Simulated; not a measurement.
# How NMR lines of Li₂TiFeO₄ move with temperature

Li₂TiFeO₄ in the triclinic space group P1̄. Its Fe ions each carry a spin of 2, and some of their spin density reaches the other nuclei. That density was computed with PBEsol (U = 4 eV on Fe), relaxed atoms and all moments parallel, and scaled down to the polarisation that a field gives above the ordering temperature, as S(S + 1)/(T − θ), with θ set to zero, which leaves the size of the shifts rough.

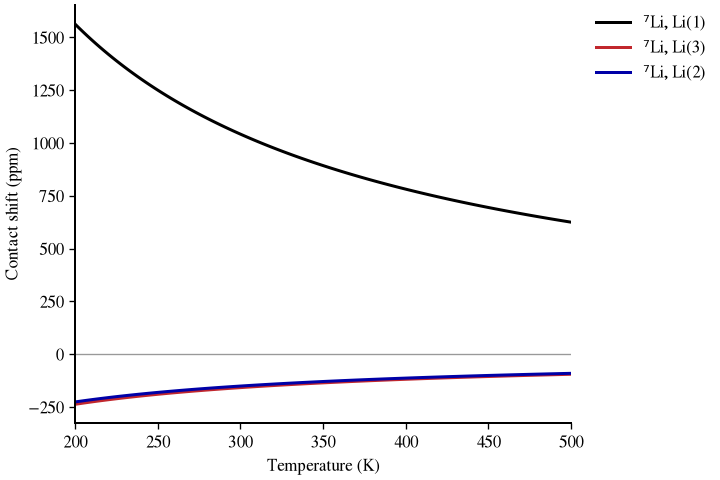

Of the nuclei drawn, Li(1) shifts most, from 1420 ppm at 220 K to 651 ppm at 480 K. Nearest Fe atoms: two at 3.00 Å from Li(1); four at 3.00 Å from Li(3); four at 3.00 Å from Li(2). With θ = 0 each shift is proportional to 1/T, which is Curie's law; couplings between the moments change that. O and Ti are not drawn. Where the shift is negative, as on Li(3) and Li(2), the spin density at the nucleus points against the moments. Ordinary chemical shifts hardly change with temperature, so such a plot tells the two apart. Orbital shifts and those from an anisotropic g aren't included. The moment is taken as spin alone, though Fe in this state can carry an orbital part. The run says nothing on whether this crystal structure is the stable one.

Measured cost: 46 s on 4 threads of Arm Neoverse V2, shared host (SCF and fields at the nuclei, PBEsol+U, spin-polarised, Li2TiFeO4, 16 atoms, k-mesh 5×5×5, cutoff 420 eV).
